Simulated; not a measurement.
# A hop: V_Zn in Al₂ZnS₄

A Zn vacancy in Al₂ZnS₄ (Fd3̄m), in a supercell of 56 atoms with charge −2. A path for a Zn atom between two relaxed sites was found by the nudged elastic band method with five images, the highest of which climbs to the saddle (PBEsol). Points are images; the line only guides the eye.

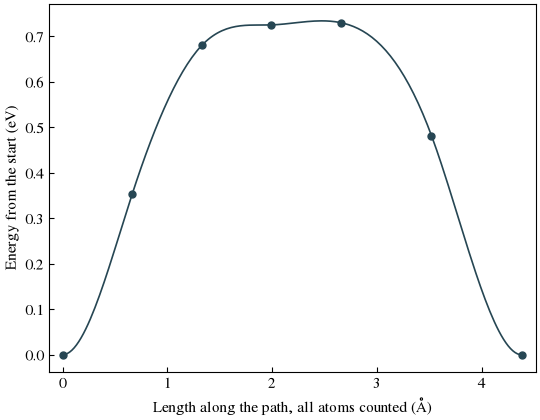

The barrier is 0.73 eV, the same both ways to within 0.01 eV. At the highest image the moving Zn atom is 2.36 Å from its nearest neighbour, an S atom, against 2.31 Å at the start. With an assumed attempt frequency of 10¹³ per second, that means about 5.4 hops per second at 300 K. Charged cells stand in a uniform background. Whether Al₂ZnS₄ takes this structure at room conditions isn't tested here.

Values given without a source come from calculations.

The run (nudged elastic band, PBEsol, Al16Zn7S32, 55 atoms, charge -2, k-mesh 1×1×1, cutoff 420 eV) took 8.7 min on 4 threads of Arm Neoverse V1, shared host.
